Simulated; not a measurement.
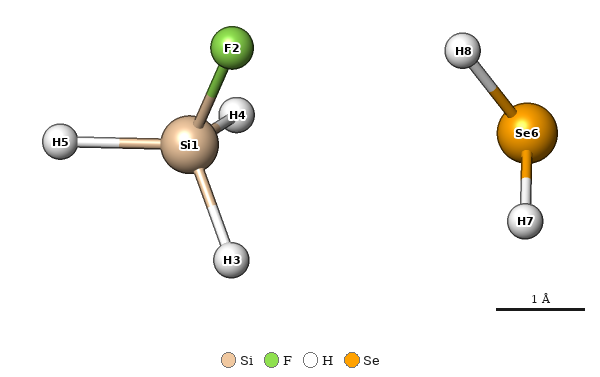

**Figure 1.** The input geometry (ball-and-stick view, seen at a tilt; atoms are numbered from 1 in the order of the input). Bond lengths as drawn: F–Si 1.60 Å, H–Se 1.47 Å and H–Si 1.48 Å.

# Single-point calculation of SiH$_{5}$SeF

The run: single-point calculation of SiH$_{5}$SeF. Method and program: RKS B3LYP-D4/6-31G.

The geometry is a complex of two molecules. The geometry comes from this level: PBE0-D4/def2-TZVP.

### The input
```yaml
crystal:
  periodic: [false, false, false]
  atoms:
    - {symbol: Si, position_ang: [-0.174542, -0.092075, -1.393804]}
    - {symbol: F, position_ang: [0.291227, 1.301758, -0.749533]}
    - {symbol: H, position_ang: [-1.386685, -0.561008, -0.685094]}
    - {symbol: H, position_ang: [0.931730, -1.067178, -1.269662]}
    - {symbol: H, position_ang: [-0.479565, 0.166368, -2.822259]}
    - {symbol: Se, position_ang: [0.683345, -0.458303, 2.378117]}
    - {symbol: H, position_ang: [-0.709107, -0.170963, 2.739110]}
    - {symbol: H, position_ang: [0.843497, 0.881401, 1.803025]}
basis:
  gaussian: {orbitals: 6-31G}
hamiltonian: {xc: {name: B3LYP}, dispersion: d4}
```

Command:
```bash
dft run in.yaml --threads 4 --pin off --events-out ev --progress --plain --max-ram 9574MiB
```

### What the program printed
```
Functional definition: B3LYP
  name "B3LYP"
  cite "Stephens, Devlin, Chabalowski & Frisch, J. Phys. Chem. 98, 11623 (1994) doi:10.1021/j100096a001"
  cite "Becke, Phys. Rev. A 38, 3098 (1988) doi:10.1103/PhysRevA.38.3098"
  cite "Lee, Yang & Parr, Phys. Rev. B 37, 785 (1988) doi:10.1103/PhysRevB.37.785"
  cite "Vosko, Wilk & Nusair, Can. J. Phys. 58, 1200 (1980) doi:10.1139/p80-159"
  parameter a0 = 0.2
  parameter ax = 0.72
  parameter ac = 0.81
  exchange = (1 - a0 - ax)*slater_x + ax*b88_x + a0*exact_x
  correlation = (1 - ac)*vwn_rpa_c + ac*lyp_c
626 factors; integrals over basis functions are off by at most 4.2e-4 eV
mean field evaluation 1: about -76013.8000 eV, gradient 3.1e1 eV
mean field evaluation 2: about -76011.5487 eV, gradient 5.1e1 eV
mean field evaluation 4: about -76015.4192 eV, gradient 1.2e0 eV
mean field evaluation 8: about -76015.4787 eV, gradient 4.2e-2 eV
mean field -76015.47870170 eV, -2793.5173171455 hartree, gradient 1.7e-5 eV, S^2 0.000000; 0 other end points of the search recorded, 0 dependent functions left out
reference -76015.47896040 eV, -2793.5173266525 hartree; 31, 31 occupied and 30, 30 virtual orbitals, 626 factors
Total energy: -76015.67213165 eV, -2793.5244255650 hartree
```

### Results in brief

| quantity | value |
| --- | --- |
| outcome | converged |
| total energy | −76015.6721 eV |
| mean-field energy | −76015.4790 eV |
| dispersion energy | −0.1932 eV |
| SCF solution under orbital rotations | stable |
| hardware | 4 threads of Arm Neoverse V1, 23 GiB of memory available, shared host |
| wall time | 0.7 s (CPU time 2.2 s) |
| peak memory | 0.48 GiB |
